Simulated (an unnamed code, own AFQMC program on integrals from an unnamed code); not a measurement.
# SiH3Cl (singlet): quantum Monte Carlo beside coupled cluster at distance Cl1–H2 along a hydrogen transfer = 1.450 Å, cc-pVTZ

Aim: compute SiH3Cl (singlet) with auxiliary-field quantum Monte Carlo on the same integrals as coupled cluster, and set the energies side by side.

The runs use the unnamed code, Gaussian basis, and an in-house AFQMC program on its integrals; all values are calculated; cc-pVTZ, frozen cores.

To be run: CCSD(T) on RHF; PBE (unrestricted); CCSDT(Q) on RHF; CCSD(T) on RHF; CCSD(T) on RHF; r2SCAN (unrestricted); PBE0 (unrestricted); B3LYP (unrestricted); wB97M-V (unrestricted); B2PLYP (unrestricted); Phaseless AFQMC, CISD trial on RHF; Phaseless AFQMC, single-determinant trial on RHF; UHF; CCSD(T) on UHF; CCSDT(Q) on UHF.

## Step 1: What is computed

The geometry derives from fragments relaxed apart (PBE0/def2-TZVP) and kept rigid, so it is no stationary point. A hydrogen atom is moved between rigid fragments.

5 atoms, charge 0, spin multiplicity 1.

Atoms are counted from 1 here; the program's logs count them from 0.

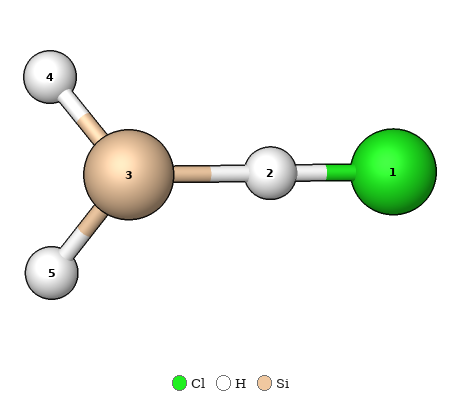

The structure; chlorine green, hydrogen white, silicon light orange; atoms are numbered from 1 in the order of the file.

## Step 2: CCSD(T) on RHF

Contents of in.yaml:

```yaml
crystal:
  periodic: [false, false, false]
  atoms:
    - {symbol: Cl, position_ang: [-1.450998, 0.026478, 0.000000]}
    - {symbol: H, position_ang: [-0.000998, 0.026478, 0.000000]}
    - {symbol: Si, position_ang: [1.668002, 0.026478, 0.000000]}
    - {symbol: H, position_ang: [2.280182, -0.847806, 1.090012]}
    - {symbol: H, position_ang: [2.280182, -0.847806, -1.090012]}
basis:
  gaussian: {orbitals: cc-pVTZ}
magnetization: {spin_polarized: false}
correlation: {method: ccsd_t, electrons: outside_noble_gas, hamiltonian_folder: ham}
```

Command:

```
$ dft run in.yaml --threads 1 --pin off --events-out ev --progress --plain --max-ram 15360MiB --backend cuda --devices 0, --max-vram 18GiB
```

The log of the run, cut to the lines that bear on the results:

```text
Functional definition: HF
  name "HF"
  cite "Fock, Z. Phys. 61, 126 (1930) doi:10.1007/BF01340294"
  parent pbe
[...]
633 factors; integrals over basis functions are off by at most 1.3e-3 eV
[...]
mean field -20411.12678988 eV, -750.0950743694 hartree, gradient 3.6e-6 eV, S^2 0.000000; 0 other end points of the search recorded, 0 dependent functions left out; unrestricted orbitals would lower it
10 core orbitals not correlated: weight in the atoms' cores, before any rotation towards them, 1.000 or more for the frozen orbitals, at most 0.000 for the correlated occupied ones
reference -20411.12678988 eV, -750.0950743694 hartree; 7, 7 occupied and 93, 93 virtual orbitals, 633 factors
second order -9.07426678 eV of doubles, -0.00000000 eV of singles
cycle   1  -9.83246123 eV  change   -7.6e-1 eV  update   7.8e-2
[...]
cycle  13  -10.20446909 eV  change   -8.8e-6 eV  update   5.1e-6
perturbative correction -0.43304849 eV, -0.0159142386 hartree
Total energy: -20421.76430746 eV, -750.4859959303 hartree
```

Run time: 1.5 s. Hardware: 1 × NVIDIA H100 80GB HBM3 with 1 thread of AMD EPYC 7R13 (Zen 3), shared host; peak host memory 1.9 GiB.

From the report: correlation -10.6375 eV; T1 0.013; largest double amplitude 0.13.

This run also writes the integrals to the folder ham.

## Step 3: PBE (unrestricted)

Edit in.yaml of step 2 so:

```diff
@@ -10,3 +10,4 @@
   gaussian: {orbitals: cc-pVTZ}
-magnetization: {spin_polarized: false}
-correlation: {method: ccsd_t, electrons: outside_noble_gas, hamiltonian_folder: ham}
+magnetization: {spin_polarized: true, initial_magnetization: 0}
+hamiltonian: {xc: {name: PBE}}
+output: {orbitals: {seedname: orbitals}}
```

Command:

```
$ dft run in.yaml --threads 1 --pin off --events-out ev --progress --plain --max-ram 5120MiB --backend cpu
```

The log of the run:

```text
Functional definition: PBE
  name "PBE"
  cite "Perdew, Burke & Ernzerhof, Phys. Rev. Lett. 77, 3865 (1996) doi:10.1103/PhysRevLett.77.3865"
  parent pbe
  parameter kappa = 0.804
  parameter beta = 0.06672455060314922
  exchange = pbe_x(kappa = kappa, mu = beta*pi^2/3)
  correlation = pbe_c(beta = beta)
728 factors; their error is unknown
mean field evaluation 1: about -20436.6941 eV, gradient 1.4e1 eV
mean field evaluation 2: about -20431.5444 eV, gradient 2.9e1 eV
mean field evaluation 4: about -20438.1472 eV, gradient 3.0e0 eV
mean field evaluation 8: about -20438.2188 eV, gradient 1.1e-1 eV
mean field evaluation 16: about -20438.1862 eV, gradient 7.8e-5 eV
mean field -20438.18623199 eV, -751.0894905253 hartree, gradient 4.7e-6 eV, S^2 0.000000; 1 other end points of the search recorded, 0 dependent functions left out
reference -20438.18626416 eV, -751.0894917078 hartree; 17, 17 occupied and 93, 93 virtual orbitals, 728 factors
Total energy: -20438.18626416 eV, -751.0894917078 hartree
```

Wall time 3.5 s (1 thread of AMD EPYC 7R13 (Zen 3), shared host); peak memory 1.9 GiB.

From the report: ⟨S²⟩ of the determinant 0.000 (pure singlet: 0.00).

## Step 4: CCSDT(Q) on RHF

Edit in.yaml of step 3 so:

```diff
@@ -10,4 +10,3 @@
   gaussian: {orbitals: cc-pVTZ}
-magnetization: {spin_polarized: true, initial_magnetization: 0}
-hamiltonian: {xc: {name: PBE}}
-output: {orbitals: {seedname: orbitals}}
+magnetization: {spin_polarized: false}
+correlation: {method: ccsdt_q, electrons: outside_noble_gas}
```

Command:

```
$ dft run in.yaml --threads 1 --pin off --events-out ev --progress --plain --max-ram 15360MiB --backend cuda --devices 0, --max-vram 18GiB
```

The log of the run, cut to the lines that bear on the results:

```text
Functional definition: HF
  name "HF"
  cite "Fock, Z. Phys. 61, 126 (1930) doi:10.1007/BF01340294"
  parent pbe
[...]
1349 factors; integrals over basis functions are off by at most 1.9e-7 eV
[...]
mean field -20411.12681022 eV, -750.0950751169 hartree, gradient 3.8e-6 eV, S^2 0.000000; 0 other end points of the search recorded, 0 dependent functions left out; unrestricted orbitals would lower it
10 core orbitals not correlated: weight in the atoms' cores, before any rotation towards them, 1.000 or more for the frozen orbitals, at most 0.000 for the correlated occupied ones
reference -20411.12681022 eV, -750.0950751169 hartree; 7, 7 occupied and 93, 93 virtual orbitals, 1349 factors
second order -9.07430349 eV of doubles, -0.00000000 eV of singles
cycle   1  -9.83243717 eV  change   -7.6e-1 eV  update   9.5e-2
[...]
cycle  20  -10.68158252 eV  change   -1.2e-6 eV  update   6.8e-7
perturbative correction -0.02768838 eV, -0.0010175292 hartree
Total energy: -20421.83608112 eV, -750.4886335633 hartree
```

Run time: 7 s. Hardware: 1 × NVIDIA H100 80GB HBM3 with 1 thread of AMD EPYC 7R13 (Zen 3), shared host; peak host memory 1.9 GiB.

From the report: correlation -10.7093 eV; T1 0.016; largest double amplitude 0.18.

## Step 5: CCSD(T) on RHF

Edit in.yaml of step 4 so:

```diff
@@ -9,4 +9,4 @@
 basis:
-  gaussian: {orbitals: cc-pVTZ}
+  gaussian: {orbitals: def2-TZVPP}
 magnetization: {spin_polarized: false}
-correlation: {method: ccsdt_q, electrons: outside_noble_gas}
+correlation: {method: ccsd_t, electrons: outside_noble_gas}
```

Same command.

The log of the run, cut to the lines that bear on the results:

```text
Functional definition: HF
  name "HF"
  cite "Fock, Z. Phys. 61, 126 (1930) doi:10.1007/BF01340294"
  parent pbe
[...]
720 factors; integrals over basis functions are off by at most 1.3e-3 eV
[...]
mean field -20410.80253470 eV, -750.0831582115 hartree, gradient 2.2e-6 eV, S^2 0.000000; 0 other end points of the search recorded, 0 dependent functions left out; unrestricted orbitals would lower it
10 core orbitals not correlated: weight in the atoms' cores, before any rotation towards them, 1.000 or more for the frozen orbitals, at most 0.000 for the correlated occupied ones
reference -20410.80253470 eV, -750.0831582115 hartree; 7, 7 occupied and 109, 109 virtual orbitals, 720 factors
second order -9.11697270 eV of doubles, -0.00000000 eV of singles
cycle   1  -9.87984830 eV  change   -7.6e-1 eV  update   7.9e-2
[...]
cycle  13  -10.26040560 eV  change   -8.8e-6 eV  update   5.0e-6
perturbative correction -0.44323356 eV, -0.0162885328 hartree
Total energy: -20421.50617385 eV, -750.4765096951 hartree
```

Run time: 1.3 s. Hardware: 1 × NVIDIA H100 80GB HBM3 with 1 thread of AMD EPYC 7R13 (Zen 3), shared host; peak host memory 1.9 GiB.

From the report: correlation -10.7036 eV; T1 0.013; largest double amplitude 0.13.

## Step 6: CCSD(T) on RHF

Edit in.yaml of step 5 so:

```diff
@@ -9,3 +9,3 @@
 basis:
-  gaussian: {orbitals: def2-TZVPP}
+  gaussian: {orbitals: "def2-QZVPP.json"}
 magnetization: {spin_polarized: false}
```

The command is unchanged.

The log of the run, cut to the lines that bear on the results:

```text
Functional definition: HF
  name "HF"
  cite "Fock, Z. Phys. 61, 126 (1930) doi:10.1007/BF01340294"
  parent pbe
[...]
1341 factors; integrals over basis functions are off by at most 1.2e-3 eV
[...]
mean field -20411.39374737 eV, -750.1048848761 hartree, gradient 2.5e-6 eV, S^2 0.000000; 0 other end points of the search recorded, 0 dependent functions left out; unrestricted orbitals would lower it
10 core orbitals not correlated: weight in the atoms' cores, before any rotation towards them, 1.000 or more for the frozen orbitals, at most 0.000 for the correlated occupied ones
reference -20411.39374737 eV, -750.1048848761 hartree; 7, 7 occupied and 213, 213 virtual orbitals, 1341 factors
second order -9.90443571 eV of doubles, -0.00000000 eV of singles
cycle   1  -10.55352274 eV  change   -6.5e-1 eV  update   7.8e-2
[...]
cycle  12  -10.93506553 eV  change   -4.3e-6 eV  update   9.1e-6
perturbative correction -0.51398789 eV, -0.0188887065 hartree
Total energy: -20422.84280079 eV, -750.5256298289 hartree
```

Run time: 2.2 s. Hardware: 1 × NVIDIA H100 80GB HBM3 with 1 thread of AMD EPYC 7R13 (Zen 3), shared host; peak host memory 1.9 GiB.

From the report: correlation -11.4491 eV; T1 0.013; largest double amplitude 0.12.

## Step 7: r2SCAN (unrestricted)

Edit in.yaml of step 6 so:

```diff
@@ -9,4 +9,4 @@
 basis:
-  gaussian: {orbitals: "def2-QZVPP.json"}
-magnetization: {spin_polarized: false}
-correlation: {method: ccsd_t, electrons: outside_noble_gas}
+  gaussian: {orbitals: cc-pVTZ}
+magnetization: {spin_polarized: true, initial_magnetization: 0}
+hamiltonian: {xc: {name: r2SCAN}}
```

Command:

```
$ dft run in.yaml --threads 1 --pin off --events-out ev --progress --plain --max-ram 5120MiB --backend cpu
```

The log of the run:

```text
Functional definition: r2SCAN
  name "r2SCAN"
  cite "Furness, Kaplan, Ning, Perdew & Sun, J. Phys. Chem. Lett. 11, 8208 (2020) doi:10.1021/acs.jpclett.0c02405"
  cite "Furness, Kaplan, Ning, Perdew & Sun, J. Phys. Chem. Lett. 11, 9248 (2020) doi:10.1021/acs.jpclett.0c03077"
  parent r2scan
  parameter k0 = 0.174
  parameter k1 = 0.065
  parameter a1 = 4.9479
  exchange = r2scan_x(k0 = k0, k1 = k1, a1 = a1)
  correlation = r2scan_c
728 factors; their error is unknown
mean field evaluation 1: about -20444.5950 eV, gradient 1.2e1 eV
mean field evaluation 2: about -20440.7882 eV, gradient 2.5e1 eV
mean field evaluation 4: about -20445.7511 eV, gradient 1.9e0 eV
mean field evaluation 8: about -20445.7777 eV, gradient 5.8e-2 eV
mean field evaluation 16: about -20445.7447 eV, gradient 8.3e-5 eV
mean field evaluation 32: about -20445.7529 eV, gradient 1.1e-1 eV
mean field -20445.75580282 eV, -751.3676671226 hartree, gradient 1.8e-5 eV, S^2 0.190576; 4 other end points of the search recorded, 0 dependent functions left out
reference -20445.75581403 eV, -751.3676675344 hartree; 17, 17 occupied and 93, 93 virtual orbitals, 728 factors
Total energy: -20445.75581403 eV, -751.3676675344 hartree
```

It took 17 s on 1 thread of AMD EPYC 7R13 (Zen 3), shared host; peak memory 1.9 GiB.

From the report: ⟨S²⟩ of the determinant 0.191 (pure singlet: 0.00).

## Step 8: PBE0 (unrestricted)

Edit in.yaml of step 7 so:

```diff
@@ -11,2 +11,3 @@
 magnetization: {spin_polarized: true, initial_magnetization: 0}
-hamiltonian: {xc: {name: r2SCAN}}
+hamiltonian: {xc: {name: PBE0}}
+output: {orbitals: {seedname: orbitals}}
```

Same command.

The log of the run:

```text
Functional definition: PBE0
  name "PBE0"
  cite "Adamo & Barone, J. Chem. Phys. 110, 6158 (1999) doi:10.1063/1.478522"
  cite "Perdew, Burke & Ernzerhof, Phys. Rev. Lett. 77, 3865 (1996) doi:10.1103/PhysRevLett.77.3865"
  parent pbe
  parameter a = 0.25
  parameter kappa = 0.804
  parameter beta = 0.06672455060314922
  exchange = (1 - a)*pbe_x(kappa = kappa, mu = beta*pi^2/3) + a*exact_x
  correlation = pbe_c(beta = beta)
763 factors; their error is unknown
mean field evaluation 1: about -20438.6813 eV, gradient 1.1e1 eV
mean field evaluation 2: about -20437.2641 eV, gradient 1.9e1 eV
mean field evaluation 4: about -20439.7032 eV, gradient 7.8e-1 eV
mean field evaluation 8: about -20439.8148 eV, gradient 6.3e-2 eV
mean field evaluation 16: about -20439.8199 eV, gradient 2.8e-1 eV
mean field -20439.82098051 eV, -751.1495664255 hartree, gradient 1.6e-5 eV, S^2 0.136724; 3 other end points of the search recorded, 0 dependent functions left out
reference -20439.82100518 eV, -751.1495673321 hartree; 17, 17 occupied and 93, 93 virtual orbitals, 763 factors
Total energy: -20439.82100518 eV, -751.1495673321 hartree
```

Wall time 8 s (1 thread of AMD EPYC 7R13 (Zen 3), shared host); peak memory 1.9 GiB.

From the report: ⟨S²⟩ of the determinant 0.137 (pure singlet: 0.00).

## Step 9: B3LYP (unrestricted)

Edit in.yaml of step 8 so:

```diff
@@ -11,3 +11,2 @@
 magnetization: {spin_polarized: true, initial_magnetization: 0}
-hamiltonian: {xc: {name: PBE0}}
-output: {orbitals: {seedname: orbitals}}
+hamiltonian: {xc: {name: B3LYP}}
```

The command is unchanged.

The log of the run, cut to the lines that bear on the results:

```text
Functional definition: B3LYP
  name "B3LYP"
  cite "Stephens, Devlin, Chabalowski & Frisch, J. Phys. Chem. 98, 11623 (1994) doi:10.1021/j100096a001"
  cite "Becke, Phys. Rev. A 38, 3098 (1988) doi:10.1103/PhysRevA.38.3098"
  cite "Lee, Yang & Parr, Phys. Rev. B 37, 785 (1988) doi:10.1103/PhysRevB.37.785"
  cite "Vosko, Wilk & Nusair, Can. J. Phys. 58, 1200 (1980) doi:10.1139/p80-159"
[...]
752 factors; their error is unknown
[...]
mean field -20448.61550396 eV, -751.4727592012 hartree, gradient 3.6e-6 eV, S^2 0.000000; 1 other end points of the search recorded, 0 dependent functions left out
reference -20448.61572461 eV, -751.4727673097 hartree; 17, 17 occupied and 93, 93 virtual orbitals, 752 factors
Total energy: -20448.61572461 eV, -751.4727673097 hartree
```

Wall time 6 s (1 thread of AMD EPYC 7R13 (Zen 3), shared host); peak memory 1.9 GiB.

From the report: ⟨S²⟩ of the determinant 0.000 (pure singlet: 0.00).

## Step 10: wB97M-V (unrestricted)

Edit in.yaml of step 9 so:

```diff
@@ -11,2 +11,3 @@
 magnetization: {spin_polarized: true, initial_magnetization: 0}
-hamiltonian: {xc: {name: B3LYP}}
+hamiltonian: {xc: {name: wB97M-V}}
+output: {orbitals: {seedname: orbitals}}
```

The command is unchanged.

The log of the run, cut to the lines that bear on the results:

```text
Functional definition: wB97M-V
  name "wB97M-V"
  cite "Mardirossian & Head-Gordon, J. Chem. Phys. 144, 214110 (2016) doi:10.1063/1.4952647"
  cite "Becke, J. Chem. Phys. 107, 8554 (1997) doi:10.1063/1.475007"
  cite "Vydrov & Van Voorhis, J. Chem. Phys. 133, 244103 (2010) doi:10.1063/1.3521275"
  # Of w^i u^j: cxij and so on, Table III.
[...]
  gx(w, u) = 1 - cx + cx01*u + cx10*w
  gss(w, u) = css00 + css04*u^4 + css10*w + css20*w^2 + css43*w^4*u^3
  gos(w, u) = cos00 + cos10*w + (cos20 + cos21*u)*w^2 + (cos60 + cos61*u)*w^6
[...]
      + integral(e_c_pw_mod_opposite_spin*gos(b97_w_opposite, b97_u_opposite)) + vv10(b, c)
740 factors; their error is unknown
157 factors; integrals over basis functions are off by at most 6.5e-5 eV
[...]
mean field -20445.77209535 eV, -751.3682658620 hartree, gradient 9.8e-6 eV, S^2 0.000000; 1 other end points of the search recorded, 0 dependent functions left out
reference -20445.77213459 eV, -751.3682673040 hartree; 17, 17 occupied and 93, 93 virtual orbitals, 740 factors
Total energy: -20445.77213459 eV, -751.3682673040 hartree
```

Wall time 21 s (1 thread of AMD EPYC 7R13 (Zen 3), shared host); peak memory 1.9 GiB.

From the report: ⟨S²⟩ of the determinant 0.000 (pure singlet: 0.00).

## Step 11: B2PLYP (unrestricted)

Edit in.yaml of step 10 so:

```diff
@@ -11,3 +11,3 @@
 magnetization: {spin_polarized: true, initial_magnetization: 0}
-hamiltonian: {xc: {name: wB97M-V}}
-output: {orbitals: {seedname: orbitals}}
+hamiltonian: {xc: {name: B2PLYP}}
+correlation: {electrons: outside_noble_gas}
```

Same command.

The log of the run, cut to the lines that bear on the results:

```text
Functional definition: B2PLYP
  name "B2PLYP"
  cite "Grimme, J. Chem. Phys. 124, 034108 (2006) doi:10.1063/1.2148954"
  cite "Becke, Phys. Rev. A 38, 3098 (1988) doi:10.1103/PhysRevA.38.3098"
  cite "Lee, Yang & Parr, Phys. Rev. B 37, 785 (1988) doi:10.1103/PhysRevB.37.785"
[...]
633 factors; integrals over basis functions are off by at most 1.3e-3 eV
[...]
mean field -20437.45675935 eV, -751.0626829002 hartree, gradient 4.3e-6 eV, S^2 0.334540; 4 other end points of the search recorded, 0 dependent functions left out
10 core orbitals not correlated: weight in the atoms' cores, before any rotation towards them, 1.000 or more for the frozen orbitals, at most 0.000 for the correlated occupied ones
reference -20437.45690074 eV, -751.0626880963 hartree; 7, 7 occupied and 93, 93 virtual orbitals, 633 factors
second order -10.75130653 eV of doubles, -0.00000000 eV of singles
Total energy: -20440.35975350 eV, -751.1693659677 hartree
```

Wall time 11 s (1 thread of AMD EPYC 7R13 (Zen 3), shared host); peak memory 1.9 GiB.

From the report: ⟨S²⟩ of the determinant 0.335 (pure singlet: 0.00).

## Step 12: Phaseless AFQMC, CISD trial on RHF

It reads the integrals that the CCSD(T) run on this determinant wrote.

Command:

```
$ afqmc ham --method phaseless --trial cisd --walkers 2100 --populations 20 --least-time 60 --time-step 0.005 --steps-per-block 50 --equilibration-blocks 28 --max-blocks 4000 --target-error 0.00022 --factor-cut 1e-05 --seed 6584 --release-times 0.24,0.51,0.99,1.62,2.4 --release-step 0.03 --release-every 3 --taylor-order 6
```

The log of the run:

```text
orbitals 100  electrons 7 7  factors 621 of 633
reference energy -750.09507437 Eh
CCSD correlation -0.37500753 Eh in 13 cycles, weight of the determinant in the CISD state 0.8285
energy of the start -750.470087 Eh
 block  time / (1/Eh)  mean weight  energy / Eh
     1     0.250  1.0002  -750.462420
     2     0.500  1.0000  -750.466840
     3     0.750  0.9991  -750.472447
     4     1.000  1.0002  -750.475606
     5     1.250  1.0000  -750.478593
     6     1.500  0.9999  -750.480551
     7     1.750  1.0001  -750.480865
     8     2.000  0.9995  -750.482941
     9     2.250  1.0004  -750.484991
    10     2.500  0.9996  -750.485156
    13     3.250  1.0001  -750.486449
    16     4.000  1.0004  -750.486970
    19     4.750  1.0001  -750.486664
    22     5.500  0.9984  -750.486317
    25     6.250  0.9997  -750.488729
    28     7.000  0.9997  -750.488593
    31     7.750  1.0004  -750.488588
    34     8.500  1.0006  -750.488062
    37     9.250  0.9995  -750.488171
    40    10.000  1.0001  -750.488250
    43    10.750  1.0002  -750.487733
    46    11.500  0.9994  -750.487888
    49    12.250  1.0001  -750.488364
    52    13.000  0.9998  -750.489304
    55    13.750  1.0001  -750.486566
    58    14.500  0.9999  -750.487020
    61    15.250  0.9999  -750.485316
    64    16.000  0.9998  -750.488083
    67    16.750  1.0005  -750.486905
    70    17.500  0.9997  -750.486922
    73    18.250  1.0001  -750.487486
    76    19.000  0.9996  -750.486037
    79    19.750  0.9995  -750.488095
    82    20.500  0.9994  -750.489644
    85    21.250  0.9999  -750.489539
    88    22.000  1.0003  -750.487666
    91    22.750  1.0000  -750.488619
    94    23.500  1.0003  -750.488488
    97    24.250  1.0007  -750.489496
   100    25.000  1.0003  -750.487698
   103    25.750  0.9994  -750.485336
   106    26.500  1.0000  -750.486539
   109    27.250  1.0006  -750.488086
   112    28.000  1.0004  -750.487971
   115    28.750  1.0002  -750.487497
   118    29.500  1.0000  -750.486948
   121    30.250  1.0001  -750.486947
   124    31.000  1.0004  -750.486260
   127    31.750  1.0002  -750.486920
   130    32.500  1.0000  -750.489068
   133    33.250  0.9993  -750.486763
   136    34.000  0.9997  -750.488707
   139    34.750  1.0001  -750.486907
   142    35.500  0.9997  -750.487352
   145    36.250  1.0001  -750.487549
   148    37.000  0.9998  -750.487443
error from the spread of 20 populations
released: time / (1/Eh)  energy / Eh  error  mean overlap
  0.24  -750.487873  0.000203  0.9982
  0.51  -750.488067  0.000173  0.9951
  0.99  -750.488225  0.000147  0.9966
  1.62  -750.488875  0.000281  0.9887
  2.40  -750.488633  0.000417  0.9723
energy -750.487688 +/- 0.000203 Eh
```

Energy -20421.8103 ± 0.0055 eV. Caveats: constraint bias not in the error.

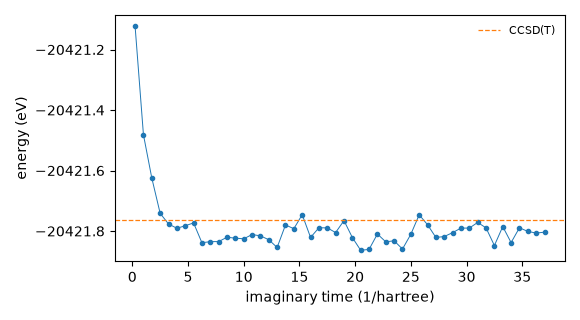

Block energies along the walk.

(Continued in part 2 of 2.)
